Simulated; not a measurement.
## Ru (P6_3/mmc, 2 atoms in the cell): in-plane stress against strain, fitted and tested on a withheld row

System: Ru (P6_3/mmc, 2 atoms in the cell), 2 Ru in the cell. From the study “Ru (P6_3/mmc, 2 atoms in the cell): modes against biaxial strain in the (0001) plane, that of a and b”.

Method: DFT PBEsol, scalar-relativistic, plane waves, PAW; PAW set soft_1. Settings shared by all rows: cutoff 420 eV. The PAW files were made for PBE; the program adapts parts of them to the functional of the run, but their partial waves stay those of PBE, an approximation that was not tested in this session. Only the zone centre was solved, so an instability at another wavevector cannot show here.

Stress is positive in compression; energies are extrapolated to zero smearing, and E0 is that at rest; the edges not held and the atoms are relaxed in each cell; all runs use 18×18×12 k points and Methfessel-Paxton smearing of 0.2 eV.

Results; the value marked ? is withheld:

| strain (%) | in-plane stress (GPa) |
| --- | --- |
| -4 | 37.05 |
| -3 | 26.04 |
| -2 | 16.30 |
| -1 | 7.67 |
| 0 | 0.00 |
| 1 | -6.78 |
| 2 | -12.70 |
| 3 | -17.87 |
| 4 | ? |

Choose a law, fit it, and give the withheld in-plane stress (strain = 4 %).

**Law.** Hooke's law makes the stress proportional to the strain at first, and higher-order elasticity bends the line, so a cubic is fitted; stress is positive in compression. In symbols, σ = c0 + c1 x + c2 x² + c3 x³, x in %, with in-plane stress in GPa.

**Fit.** Least squares on 8 rows gives c0 = -0.016732, c1 = -7.1855, c2 = 0.45693 and c3 = -0.015581.

| strain (%) | computed | fit | computed − fit |
| --- | --- | --- | --- |
| -4 | 37.05 | 37.033 | 0.017 |
| -3 | 26.04 | 26.073 | -0.033 |
| -2 | 16.30 | 16.307 | -0.007 |
| -1 | 7.67 | 7.641 | 0.029 |
| 0 | 0.00 | -0.017 | 0.017 |
| 1 | -6.78 | -6.761 | -0.019 |
| 2 | -12.70 | -12.685 | -0.015 |
| 3 | -17.87 | -17.882 | 0.012 |

The slope at zero strain gives a biaxial modulus of −100 c1 = 719 GPa in the (0001) plane, that of a and b.

**Prediction.** At strain = 4 % the law predicts -22.445 GPa. The computed value is -22.42 GPa, 0.025 above the prediction (0.1 % of it). The row lies beyond the fitted rows, so this is an extrapolation. The miss is about equal to the rms residual of the fit, 0.020.

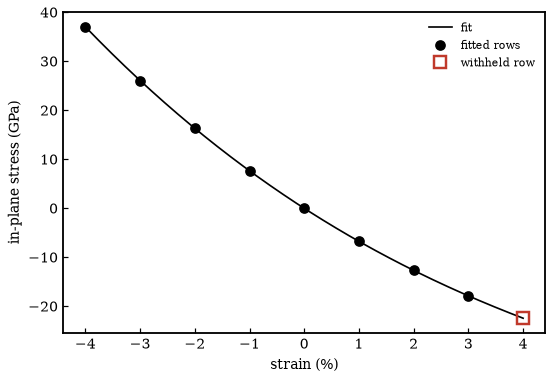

The rows, the fitted law and the withheld row.

Measured cost of this study's runs, whether or not they are used above (PBEsol, Ru, 2 atoms, cutoff 420 eV), all on 4 threads of Intel Xeon at 2.50GHz (Skylake/Cascade Lake), shared host:

| run | k-mesh | runs | wall time |
| --- | --- | --- | --- |
| cell relaxation | 18×18×10 | 1 | 25 s |
| cell relaxation | 18×18×12 | 9 | 21 to 41 s each |
| DFPT phonons | 18×18×12 | 9 | 68 to 87 s each |

[Hosts, paths, dates, database ids (printed as entryN), source tags and the programs' standing remarks are cut or masked in the printed files.]
